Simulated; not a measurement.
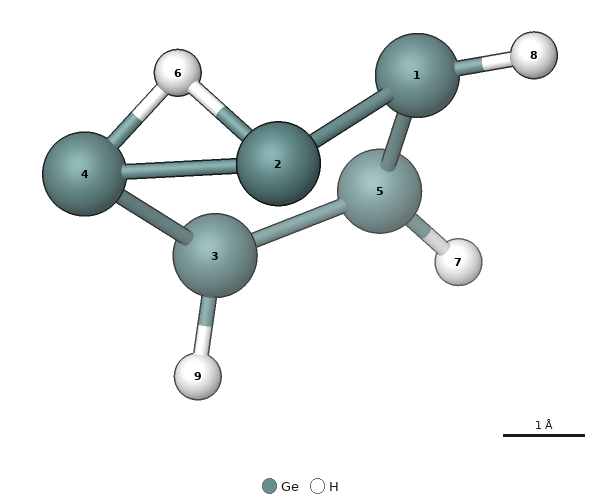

The input geometry (ball-and-stick view, seen at a tilt; atoms are numbered from 1 in the order of the input). Sticks mark near contacts.

**Ge$_{5}$H$_{4}$ (charge +1): single-point calculation**

- system: Ge$_{5}$H$_{4}$, charge +1, multiplicity 2
- method: UKS PBE-QIDH (frozen core)/def2-TZVP

The geometry comes from this level: r2SCAN-D4/def2-SVP.

## Input
```yaml
crystal:
  periodic: [false, false, false]
  atoms:
    - {symbol: Ge, position_ang: [1.721668, -0.487200, 0.803918]}
    - {symbol: Ge, position_ang: [0.127946, -1.695117, -0.670270]}
    - {symbol: Ge, position_ang: [-1.410717, 0.591227, -0.393466]}
    - {symbol: Ge, position_ang: [-2.376884, -1.662418, -0.125428]}
    - {symbol: Ge, position_ang: [0.546033, 1.524782, 0.494054]}
    - {symbol: H, position_ang: [-0.949277, -2.002704, 0.775116]}
    - {symbol: H, position_ang: [1.100402, 2.880825, 0.024166]}
    - {symbol: H, position_ang: [3.252200, -0.523001, 0.663196]}
    - {symbol: H, position_ang: [-2.011370, 1.373607, -1.571265]}
basis:
  gaussian: {orbitals: def2-TZVP, initial_orbitals: start.molden}
total_charge: 1
magnetization: {spin_polarized: true, initial_magnetization: 1}
hamiltonian: {xc: {name: PBE-QIDH}}
scf: {omitted_lower_state_checks: [starts]}
```

Run on 4 threads of Arm Neoverse V1, 23 GiB of memory available, shared host.

Command:
```bash
dft run in.yaml --threads 4 --pin off --events-out ev --progress --plain --max-ram 4787MiB
```

## Log
```
Functional definition: PBE-QIDH
  name "PBE-QIDH"
  cite "Brémond, Sancho-García, Pérez-Jiménez & Adamo, J. Chem. Phys. 141, 031101 (2014) doi:10.1063/1.4890314"
  cite "Perdew, Burke & Ernzerhof, Phys. Rev. Lett. 77, 3865 (1996) doi:10.1103/PhysRevLett.77.3865"
  parameter a = 3^(-1/3)
  parameter c = 1/3
  exchange = (1 - a)*pbe_x + a*exact_x
  correlation = (1 - c)*pbe_c + c*(mp2_os + mp2_ss)
these checks for a lower state are left out or cut short: starts
1834 factors; integrals over basis functions are off by at most 9.8e-4 eV
mean field evaluation 1: about -282554.9041 eV, gradient 2.1e1 eV
mean field evaluation 2: about -282555.5960 eV, gradient 9.2e-1 eV
mean field evaluation 4: about -282555.8126 eV, gradient 3.4e-1 eV
mean field evaluation 8: about -282555.8148 eV, gradient 1.4e-5 eV
mean field -282555.81478506 eV, -10383.7346701408 hartree, gradient 3.7e-6 eV, S^2 0.933184; 0 other end points of the search recorded, 0 dependent functions left out
45 core orbitals not correlated: weight in the atoms' cores, before any rotation towards them, 1.000 or more for the frozen orbitals, at most 0.000 for the correlated occupied ones
reference -282555.81479777 eV, -10383.7346706080 hartree; 37, 36 occupied and 182, 183 virtual orbitals, 1834 factors
second order -37.00840966 eV of doubles, -0.00000000 eV of singles
Total energy: -282568.15093432 eV, -10384.1880152646 hartree
Checks for a lower state left out: starts
```

## Results in brief

| quantity | value |
| --- | --- |
| outcome | converged |
| total energy | −282568.1509 eV |
| mean-field energy | −282555.8148 eV |
| ⟨S²⟩ | 0.933 |
| SCF solution under orbital rotations | stable |
| wall time | 50 s (CPU time 3.2 min) |
| peak memory | 1.5 GiB |

## Notes

⟨S²⟩ is 0.93 against 0.75 for a pure state: the solution is spin-contaminated.
